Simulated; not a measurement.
# MoTe₂: absorption of a single sheet

A sheet of MoTe₂, a = 3.555 Å in the plane. Its cell was built from a single layer of MoSe₂, with all Se replaced by Te. The response was computed with PBE, for independent particles, on a mesh of 9 × 9 × 1 k-points, with Gaussian lines of 0.25 eV full width. The curve is for a free sheet in a vacuum, with light falling on it at a right angle.

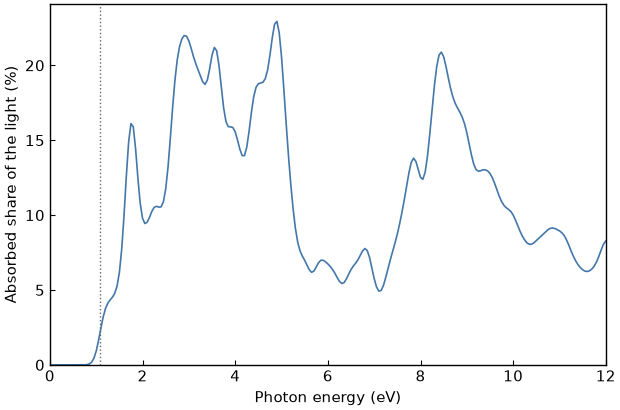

The dotted line marks the smallest vertical gap on the mesh, 1.08 eV. In the range drawn absorption is strongest at 4.9 eV, where the sheet takes up 22.9 % of the light. The first maximum lies at 1.8 eV with 16.2 %.

Small bumps, above all near the onset, can be left over from the k-mesh. The attraction between electron and hole, which binds excitons especially strongly in sheets, is left out. Local fields are left out too. PBE as a rule gives too small a gap, while the missing spin–orbit coupling, sizeable for Te, as a rule widens it.

Measured cost: 19 s on 4 threads of Arm Neoverse V2, shared host (SCF and optical response, PBE, Te2Mo, 3 atoms, k-mesh 7×7×1, cutoff 420 eV, dense mesh 9×9×1).
